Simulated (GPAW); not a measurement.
# ZrSi (Cmcm): the Zr L₃ absorption edge

What does one-electron theory with a core hole give for the Zr L₃ edge of ZrSi (Cmcm)?

Main program and level: GPAW 26.7.0; X-ray absorption from dipole matrix elements to empty bands, plane-wave PAW LDA.

## Step 1: Set-up

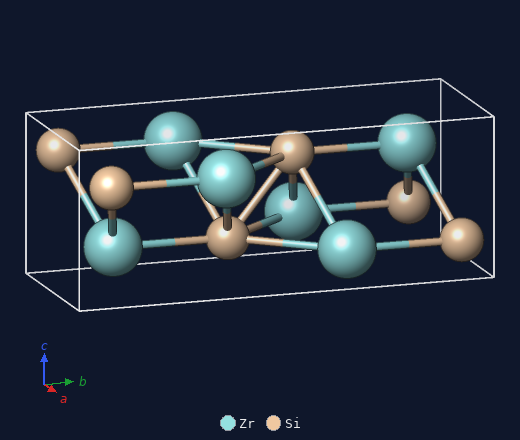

The starting structure, seen slightly off an axis (zirconium light teal, silicon light orange). This picture shows the conventional cell, with its axes. Some periodic images of atoms are drawn too.

## Step 2: The field without a hole

The ground state comes first: it tells whether the system has a gap, which decides how the excited electron is treated.

File scf.py:

```python
import numpy as np
from ase import Atoms
from ase.parallel import parprint, paropen
from gpaw import GPAW, PW, FermiDirac, Mixer, MixerDif, setup_paths
from gpaw.test import gen
setup_paths.insert(0, '.')
gen('Zr', name='nch2p', xcname='LDA', corehole=(2, 1, 0), write_xml=True)
from gpaw.mpi import world
world.barrier()

atoms = Atoms('Zr2Si2',
    cell=[[1.882, -4.9585, 0],
     [1.882, 4.9585, 0],
     [0, 0, 3.748]],
    scaled_positions=[[0.6456, 0.3544, 0.25],
     [0.3544, 0.6456, 0.75],
     [0.9224, 0.0776, 0.25],
     [0.0776, 0.9224, 0.75]],
    pbc=True)
atoms.calc = calc = GPAW(legacy_gpaw=True, mode=PW(430, force_complex_dtype=True), xc='LDA', setups={0: 'nch2p'},
    kpts={'size': (7, 7, 7), 'gamma': True}, occupations=FermiDirac(0.05),
    charge=0, mixer=Mixer(0.1, 5, 50), maxiter=150,
    convergence={'density': 0.0001, 'eigenstates': 1e-6}, txt='scf.txt')
energy = atoms.get_potential_energy() + calc.get_reference_energy()
ef = calc.get_fermi_level()
out = dict(energy=energy, fermi=ef, forces=atoms.get_forces().tolist())
parprint(f'all-electron energy {energy:.4f} eV, Fermi level {ef:.4f} eV')
ev = np.array([[calc.get_eigenvalues(k, s) for k in range(len(calc.get_ibz_k_points()))] for s in range(calc.get_number_of_spins())])
out['homo'], out['lumo'], out['counts'] = ev[ev < ef].max(), ev[ev > ef].min(), sorted(set((ev < ef).sum((0, 2)).tolist()))
out['filled'] = (ev[:, 0] < ef).sum(1).tolist()
import json
with paropen('out.json', 'w') as f:
    json.dump(out, f)
```

Run with:

```bash
OMP_NUM_THREADS=1 mpirun -n 4 gpaw python scf.py
```

Numbers of over 12 decimals in the logs are rounded to 6 here.

The log of the run:

```text
Input parameters:
  convergence: {density: 0.0001,
                eigenstates: 1e-06}
  kpts: {gamma: True,
         size: (7, 7, 7)}
  maxiter: 150
  mixer: {backend: pulay,
          beta: 0.1,
          method: separate,
          nmaxold: 5,
          weight: 50}
  mode: {ecut: 430.0,
         force_complex_dtype: True,
         name: pw}
  occupations: {fixmagmom: False,
                name: fermi-dirac,
                width: 0.05}
  setups: {0: nch2p}

Initialize ...

[... PAW data sets ...]

Reference energy: -211290.551757  # eV

Spin-paired calculation

[... convergence settings ...]
Symmetries present (total): 2
  [... symmetry matrices ...]

343 k-points: 7 x 7 x 7 Monkhorst-Pack grid
100 k-points in the irreducible part of the Brillouin zone
       k-points in crystal coordinates                weights
   0:     0.00000000    0.00000000    0.00000000          1/343
   1:     0.00000000    0.00000000    0.14285714          2/343
   2:     0.00000000    0.00000000    0.28571429          2/343
   3:     0.00000000    0.00000000    0.42857143          2/343
   4:     0.14285714   -0.14285714   -0.42857143          2/343
   5:     0.14285714   -0.14285714   -0.28571429          2/343
   6:     0.14285714   -0.14285714   -0.14285714          2/343
   7:     0.14285714   -0.14285714    0.00000000          2/343
   8:     0.14285714   -0.14285714    0.14285714          2/343
   9:     0.14285714   -0.14285714    0.28571429          2/343
          ...
  99:     0.42857143    0.42857143    0.42857143          4/343

Wave functions: Plane wave expansion
  Cutoff energy: 430.000 eV
  Number of coefficients (min, max): 1371, 1434
  Pulay-stress correction: 0.000000 eV/Ang^3 (de/decut=0.000000)
  Using FFTW library
  Wavefunction extrapolation:
    Improved wavefunction reuse through dual PAW basis

Occupation numbers: Fermi-Dirac:
  width: 0.0500  # eV

Eigensolver
   Davidson(niter=2)

Densities:
  Coarse grid: 27*27*18 grid
  Fine grid: 54*54*36 grid
  Total Charge: 0.000000

Density mixing:
  Method: separate
  Backend: pulay
  Linear mixing parameter: 0.1
  old densities: 5
  Width of damping distribution: 1.1
  Damping of long wavelength oscillations: 50

[... Hamiltonian set-up ...]
Number of atoms: 4
Number of atomic orbitals: 34
Number of bands in calculation: 24
Number of valence electrons: 32
Bands to converge: occupied

... initialized

Initializing position-dependent things.

Density initialized from atomic densities
Creating initial wave functions:
  24 bands from LCAO basis set

             Si
           Zr

         Zr
       Si

Atomic positions and initial magnetic moments

Positions:
   0 Zr     1.882000   -1.443915    0.937000    ( 0.0000,  0.0000,  0.0000)
   1 Zr     1.882000    1.443915    2.811000    ( 0.0000,  0.0000,  0.0000)
   2 Si     1.882000   -4.188941    0.937000    ( 0.0000,  0.0000,  0.0000)
   3 Si     1.882000    4.188941    2.811000    ( 0.0000,  0.0000,  0.0000)

Unit cell:
           periodic     x           y           z      points  spacing
  1. axis:    yes    1.882000   -4.958500    0.000000    27     0.1303
  2. axis:    yes    1.882000    4.958500    0.000000    27     0.1303
  3. axis:    yes    0.000000    0.000000    3.748000    18     0.2082

  Lengths:   5.303645   5.303645   3.748000
  Angles:   90.000000  90.000000 138.431458

Effective grid spacing dv^(1/3) = 0.1747

iter:   1   -32.544667
iter:   2   -32.474617   -1.10  -1.30
iter:   3   -32.339451   -0.87  -1.35
iter:   4   -32.326975   -2.26  -1.77
iter:   5   -32.767750   -1.13  -1.76
iter:   6   -32.317368   -1.37  -1.50
iter:   7   -32.295398   -2.07  -2.05
iter:   8   -32.288626   -2.15  -2.37
iter:   9   -32.288500c  -3.60  -2.94
iter:  10   -32.289015c  -3.77  -3.07
iter:  11   -32.288512c  -4.42  -2.94
iter:  12   -32.288435c  -4.64  -3.24
iter:  13   -32.288452c  -4.51  -3.58
iter:  14   -32.288427c  -5.37  -3.65
iter:  15   -32.288425c  -7.28c -3.98
iter:  16   -32.288427c  -6.28c -4.03c

Converged after 16 iterations.

Dipole moment: (0.000000, -0.000000, -0.000000) |e|*Ang

Energy contributions relative to reference atoms: (reference = -211290.551757)

Kinetic:        +21.254591
Potential:      -19.474716
External:        +0.000000
XC:             -34.644427
Entropy (-ST):   -0.008602
Local:           +0.580427
SIC:             +0.000000
--------------------------
Free energy:    -32.292728
Extrapolated:   -32.288427

Showing only first 2 kpts
 Kpt  Band  Eigenvalues  Occupancy
  0    14      9.12967    2.00000
  0    15     10.35982    0.00021
  0    16     10.40835    0.00008
  0    17     11.01768    0.00000

  1    14      8.79746    2.00000
  1    15      9.37535    1.99995
  1    16     10.31091    0.00055
  1    17     11.20179    0.00000

Fermi level: 9.90109

No gap
No difference between direct/indirect transitions

Forces in eV/Ang:
  0 Zr    0.00000    0.08629    0.00000
  1 Zr    0.00000   -0.08629   -0.00000
  2 Si    0.00000    0.18417    0.00000
  3 Si    0.00000   -0.18417   -0.00000
Scalar-relativistic atomic LDA calculation for Zr (Zirconium, Z=40)
Core hole in 2p state (2p occupation: 6.0)
750 radial gridpoints.
|------------------------------------------------|
|------------------------------------------------|
[... the atom generator's iteration count ...]

Energy contributions:
-------------------------
Kinetic:    +3692.184684
XC:          -109.895672
Potential:  -7175.878938
-------------------------
Total:      -3593.589926

state      eigenvalue         ekin         rmax
-----------------------------------------------
1s^2.0 :  -653.661707   829.420089        0.024
2s^2.0 :   -90.610504   166.395580        0.137
2p^6.0 :   -80.908895   160.899875        0.109
3s^2.0 :   -14.826304    42.796876        0.409
3p^6.0 :   -11.658983    39.519476        0.402
3d^10.0:    -6.429220    34.321747        0.347
4s^2.0 :    -2.002506     9.091316        1.075
4p^6.0 :    -1.194731     7.176022        1.177
4d^2.0 :    -0.137296     2.906499        1.609
5s^2.0 :    -0.168580     1.087128        3.117
5p^0.0 :    -0.056877     0.560356        4.132
-----------------------------------------------
(units: Bohr and Hartree)

Generating PAW setup
Kinetic energy of the core from tauc = 3686.888234
Cutoffs:
rc(s)=2.500
rc(p)=2.520
rc(d)=2.350
rc(vbar)=2.400
rc(comp)=2.370
rc(nct)=2.520

Kinetic energy of the core states: 3622.958664
Charge: 0.0
Core electrons: 28.0
Valence electrons: 12.0
Pseudo-core charge: 0.001348
Shape function alpha=1.780
Pseudo-electron charge 7.301481
state    eigenvalue         norm
--------------------------------
4s(2) :    -2.002506     0.557300
5s(2) :    -0.168580     0.971584
4p(6) :    -1.194731     0.435762
5p(0) :    -0.056877     0.975807
4d(2) :    -0.137296     0.813898
*d    :     0.862704
--------------------------------

Diagonalizing with gridspacing h=0.050

state   all-electron     PAW
-------------------------------
4s:      -2.002506    -2.003001
4p:      -1.194731    -1.195441
4d:      -0.137296    -0.137746
*f:                    0.063130
-------------------------------
all-electron energy -211322.8402 eV, Fermi level 9.9011 eV
```

Elapsed: 17 s, on 4 MPI ranks of Intel Xeon 6975P-C (Granite Rapids), shared host; peak memory 0.21 GiB; 67 s of CPU time.

The mesh shows no gap, so the system is treated as a metal and the core electron is put at the Fermi level (neutral cell).

## Step 3: Spectrum without a core hole, Zr atom 1

This cheap baseline ignores the attraction of the hole: it shows the absorber's empty states as they are in the ground state. The data set with a hole of occupation 0 only carries the core orbital.

The absorber has 5 Si at 2.74 Å and 2 Si at 2.91 Å (7-fold, site symmetry m2m).

File xas.py:

```python
import numpy as np
from ase import Atoms
from ase.parallel import parprint, paropen
from gpaw import GPAW, PW, FermiDirac, Mixer, MixerDif, setup_paths
from gpaw.test import gen
setup_paths.insert(0, '.')
gen('Zr', name='nch2p', xcname='LDA', corehole=(2, 1, 0), write_xml=True)
from gpaw.mpi import world
world.barrier()

atoms = Atoms('Zr2Si2',
    cell=[[1.882, -4.9585, 0],
     [1.882, 4.9585, 0],
     [0, 0, 3.748]],
    scaled_positions=[[0.6456, 0.3544, 0.25],
     [0.3544, 0.6456, 0.75],
     [0.9224, 0.0776, 0.25],
     [0.0776, 0.9224, 0.75]],
    pbc=True)
atoms.calc = calc = GPAW(legacy_gpaw=True, mode=PW(430, force_complex_dtype=True), xc='LDA', setups={0: 'nch2p'},
    kpts={'size': (10, 10, 9), 'gamma': True}, occupations=FermiDirac(0.1),
    charge=0, mixer=Mixer(0.1, 5, 50), maxiter=150,
    convergence={'density': 0.0001, 'eigenstates': 1e-6}, txt='scf.txt')
energy = atoms.get_potential_energy() + calc.get_reference_energy()
ef = calc.get_fermi_level()
out = dict(energy=energy, fermi=ef, forces=atoms.get_forces().tolist())
parprint(f'all-electron energy {energy:.4f} eV, Fermi level {ef:.4f} eV')
ev = np.array([[calc.get_eigenvalues(k, s) for k in range(len(calc.get_ibz_k_points()))] for s in range(calc.get_number_of_spins())])
out['homo'], out['lumo'], out['counts'] = ev[ev < ef].max(), ev[ev > ef].min(), sorted(set((ev < ef).sum((0, 2)).tolist()))
out['filled'] = (ev[:, 0] < ef).sum(1).tolist()

from ase.units import Ha
from gpaw.xas import dipole_matrix_elements
nb = int(calc.get_number_of_electrons() / 2) + 55
top, nb = nb, nb + 8 + nb // 12
nscf = calc.fixed_density(kpts={'size': (5, 5, 5), 'gamma': True}, nbands=nb,
    convergence={'bands': top, 'eigenstates': 5e-3}, maxiter=60, txt='nscf.txt')
cell = atoms.cell.array
ops = [cell.T @ U.T @ np.linalg.inv(cell.T) for U in nscf.wfs.kd.symmetry.op_scc]
E = np.arange(-25, 34, 0.1)
fwhm = np.interp(E, [4, 25], [1.57, 3.5])
Y, X, zero, highest = 0, 0, 1e9, 1e9
for spin in range(nscf.get_number_of_spins()):
    wfs = nscf.wfs
    mine = wfs.bd.get_slice()  # this rank's bands
    A = dipole_matrix_elements(wfs.setups[0])
    eps = np.zeros((wfs.kd.nibzkpts, nb))
    d = np.zeros((3, A.shape[1], wfs.kd.nibzkpts, nb), complex)
    for kpt in wfs.kpt_u:
        if kpt.s == spin and 0 in kpt.P_ani:
            eps[kpt.k, mine] = kpt.eps_n * Ha
            d[:, :, kpt.k, mine] = (kpt.weight * wfs.nspins / 2) ** 0.5 * np.inner(A, kpt.P_ani[0])
    world.sum(eps)
    world.sum(d)
    T = np.einsum('amkn,bmkn->abkn', d, d.conj()).real
    T = sum(np.einsum('ai,ijkn,bj->abkn', R, T, R) for R in ops) / len(ops)
    empty = eps > ef
    zero, highest = min(zero, eps[empty].min()), min(highest, eps[:, top - 1].min())
    lines = [(eps, T, empty)] if spin == 0 else lines + [(eps, T, empty)]
for eps, T, empty in lines:
    f = np.einsum('aakn->akn', T).reshape(3, -1)
    x = eps.ravel() - zero
    w = np.interp(x, E, fwhm) / 2.35482
    g = np.exp(-0.5 * ((E[:, None] - x) / w) ** 2) / (w * (2 * np.pi) ** 0.5)
    Y = Y + (f * empty.ravel()) @ g.T
    X = X + (f * ~empty.ravel()) @ g.T
out.update(E=E.round(2).tolist(), xas=Y.tolist(), xes=X.tolist(), zero=zero, valid=highest - zero, nk=len(eps), nb=nb)
for i in range(0, len(E), 10):
    parprint(f'{E[i]:7.2f}', *(f'{v:10.3e}' for v in Y[:, i]))
import json
with paropen('out.json', 'w') as f:
    json.dump(out, f)
```

Run with:

```bash
OMP_NUM_THREADS=1 mpirun -n 4 gpaw python xas.py
```

The log of the run:

```text
Input parameters:
  convergence: {density: 0.0001,
                eigenstates: 1e-06}
  kpts: {gamma: True,
         size: (10, 10, 9)}
  maxiter: 150
  mixer: {backend: pulay,
          beta: 0.1,
          method: separate,
          nmaxold: 5,
          weight: 50}
  mode: {ecut: 430.0,
         force_complex_dtype: True,
         name: pw}
  occupations: {fixmagmom: False,
                name: fermi-dirac,
[...]
*d    :     0.862704
--------------------------------

Diagonalizing with gridspacing h=0.050

state   all-electron     PAW
-------------------------------
4s:      -2.002506    -2.003001
4p:      -1.194731    -1.195441
4d:      -0.137296    -0.137746
*f:                    0.063130
-------------------------------
all-electron energy -211322.8374 eV, Fermi level 9.8901 eV
[...]
32.00  1.100e-05  1.127e-05  1.128e-05
  33.00  1.188e-05  1.223e-05  1.213e-05
[key lines of the parts left out:]
Converged after 16 iterations.
Dipole moment: (0.000000, -0.000000, -0.000000) |e|*Ang
Free energy:    -32.305857
Fermi level: 9.89015
```

It took 44 s on 4 MPI ranks; peak memory 0.32 GiB; 2.9 min of CPU time.

The Zr L₃ spectrum, Zr atom 1, no core hole (energy from the lowest empty level; intensity scaled to a mean of 1 over the first 20 eV; polarised curves are means over the symmetry-equivalent atoms):

```tsv
E (eV)	isotropic	ε ∥ x	ε ∥ y	ε ∥ z
-2.0	0.00	0.00	0.00	0.00
-0.5	0.20	0.20	0.20	0.19
1.0	1.12	1.05	1.24	1.06
2.5	2.27	2.31	2.10	2.39
4.0	1.95	2.02	1.87	1.96
5.5	1.60	1.61	1.67	1.53
7.0	1.08	1.02	1.07	1.15
8.5	0.85	0.83	0.94	0.79
10.0	0.76	0.77	0.81	0.69
11.5	0.66	0.68	0.62	0.67
13.0	0.63	0.65	0.56	0.68
14.5	0.62	0.62	0.57	0.66
16.0	0.55	0.54	0.57	0.55
17.5	0.50	0.48	0.53	0.50
19.0	0.55	0.53	0.58	0.55
20.5	0.60	0.59	0.60	0.61
22.0	0.54	0.54	0.54	0.53
23.5	0.47	0.48	0.49	0.44
25.0	0.44	0.44	0.45	0.42
26.5	0.44	0.44	0.42	0.44
28.0	0.45	0.45	0.43	0.45
29.5	0.47	0.47	0.47	0.47
31.0	0.52	0.51	0.52	0.52
```

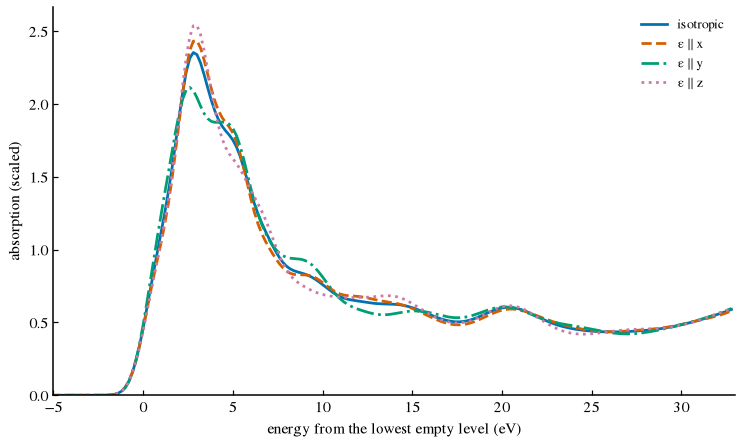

The Zr L₃ edge, Zr atom 1, no core hole: main maxima at 2.8 and 20.4 eV.

Main maxima below 30 eV (height): 2.8 eV (2.35) and 20.4 eV (0.60). At an L edge the dipole rule selects empty d (and weakly s) states on the absorber, and the strong line at the onset measures the empty part of its d band.

The same matrix elements for filled bands give the Zr L₃ emission of Zr atom 1 (ground-state approximation; energy from the lowest empty level, largest value 1):

```tsv
E (eV)	emission
-24.0	0.00
-22.5	0.00
-21.0	0.00
-19.5	0.00
-18.0	0.00
-16.5	0.00
-15.0	0.00
-13.5	0.00
-12.0	0.00
-10.5	0.02
-9.0	0.02
-7.5	0.04
-6.0	0.05
-4.5	0.20
-3.0	0.58
-1.5	0.98
0.0	0.41
1.5	0.01
3.0	0.00
```

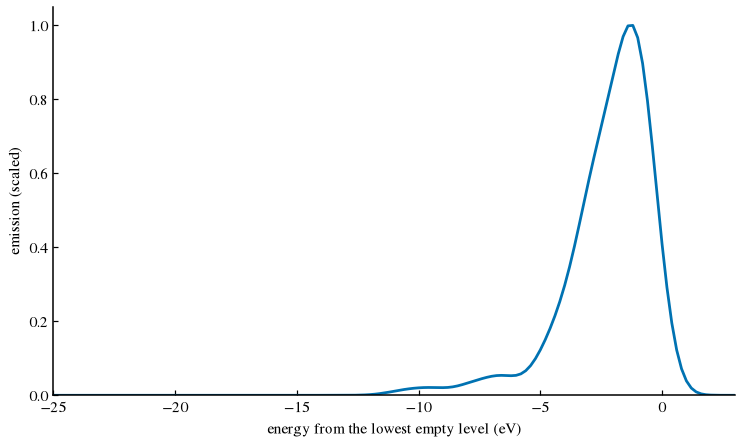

X-ray emission from the filled bands.

Emission maxima: -1.2 eV (1.00).

## Step 4: Reference energy of the supercell

The photon energy needs a difference of total energies, so the cell and mesh of the coming hole run are first run without a hole.

scf.py: that of step 2 with these lines changed.

```diff
@@ -10,13 +10,25 @@
 
-atoms = Atoms('Zr2Si2',
-    cell=[[1.882, -4.9585, 0],
-     [1.882, 4.9585, 0],
-     [0, 0, 3.748]],
-    scaled_positions=[[0.6456, 0.3544, 0.25],
-     [0.3544, 0.6456, 0.75],
-     [0.9224, 0.0776, 0.25],
-     [0.0776, 0.9224, 0.75]],
+atoms = Atoms('Zr8Si8',
+    cell=[[1.882, 4.9585, -3.748],
+     [1.882, -4.9585, -3.748],
+     [-7.528, 0, 0]],
+    scaled_positions=[[0.7294, 0.0206, 0.6875],
+     [0.2294, 0.5206, 0.9375],
+     [0.7294, 0.0206, 0.1875],
+     [0.2294, 0.5206, 0.4375],
+     [0.7706, 0.4794, 0.5625],
+     [0.2706, 0.9794, 0.8125],
+     [0.7706, 0.4794, 0.0625],
+     [0.2706, 0.9794, 0.3125],
+     [0.4526, 0.2974, 0.6875],
+     [0.9526, 0.7974, 0.9375],
+     [0.4526, 0.2974, 0.1875],
+     [0.9526, 0.7974, 0.4375],
+     [0.0474, 0.2026, 0.5625],
+     [0.5474, 0.7026, 0.8125],
+     [0.0474, 0.2026, 0.0625],
+     [0.5474, 0.7026, 0.3125]],
     pbc=True)
 atoms.calc = calc = GPAW(legacy_gpaw=True, mode=PW(430, force_complex_dtype=True), xc='LDA', setups={0: 'nch2p'},
-    kpts={'size': (7, 7, 7), 'gamma': True}, occupations=FermiDirac(0.05),
+    kpts={'size': (3, 3, 3), 'gamma': True}, occupations=FermiDirac(0.1),
     charge=0, mixer=Mixer(0.1, 5, 50), maxiter=150,
```

Run with:

```bash
OMP_NUM_THREADS=1 mpirun -n 4 gpaw python scf.py
```

The log of the run:

```text
Input parameters:
  convergence: {density: 0.0001,
                eigenstates: 1e-06}
  kpts: {gamma: True,
         size: (3, 3, 3)}
  maxiter: 150
  mixer: {backend: pulay,
          beta: 0.1,
          method: separate,
          nmaxold: 5,
          weight: 50}
  mode: {ecut: 430.0,
         force_complex_dtype: True,
         name: pw}
  occupations: {fixmagmom: False,
                name: fermi-dirac,
[...]
5s(2) :    -0.168580     0.971584
4p(6) :    -1.194731     0.435762
5p(0) :    -0.056877     0.975807
4d(2) :    -0.137296     0.813898
*d    :     0.862704
--------------------------------

Diagonalizing with gridspacing h=0.050

state   all-electron     PAW
-------------------------------
4s:      -2.002506    -2.003001
4p:      -1.194731    -1.195441
4d:      -0.137296    -0.137746
*f:                    0.063130
-------------------------------
all-electron energy -845291.3876 eV, Fermi level 9.8846 eV
[key lines of the parts left out:]
Converged after 20 iterations.
Dipole moment: (-0.000003, 0.000001, 0.000005) |e|*Ang
Free energy:   -129.249332
Fermi level: 9.88455
```

Wall time 40 s (4 MPI ranks); peak memory 0.35 GiB; 2.7 min of CPU time.

Reference energy: -845291.388 eV with the cores included.

[end of part 1 of 3]

[Banner, clock and machine lines of the logs are left out without a mark of their own.]

[Logs are printed without paths, hosts, clocks, repeated set-up lines and the standing remarks that a program may print on its own settings, such as how far it seeks lower states.]

[Hosts, paths, dates, database ids (printed as entryN), source tags and the programs' standing remarks are cut or masked in the printed files.]

[Lists of maxima count a maximum above −3 eV only where it reaches 4 % of the highest in the window and stands out from its surroundings by 2 % of it (1.5 % where it reaches 55 %); shoulders and weaker maxima are passed over, and of the rest the first, up to two pre-edge ones and the few strongest are named.]
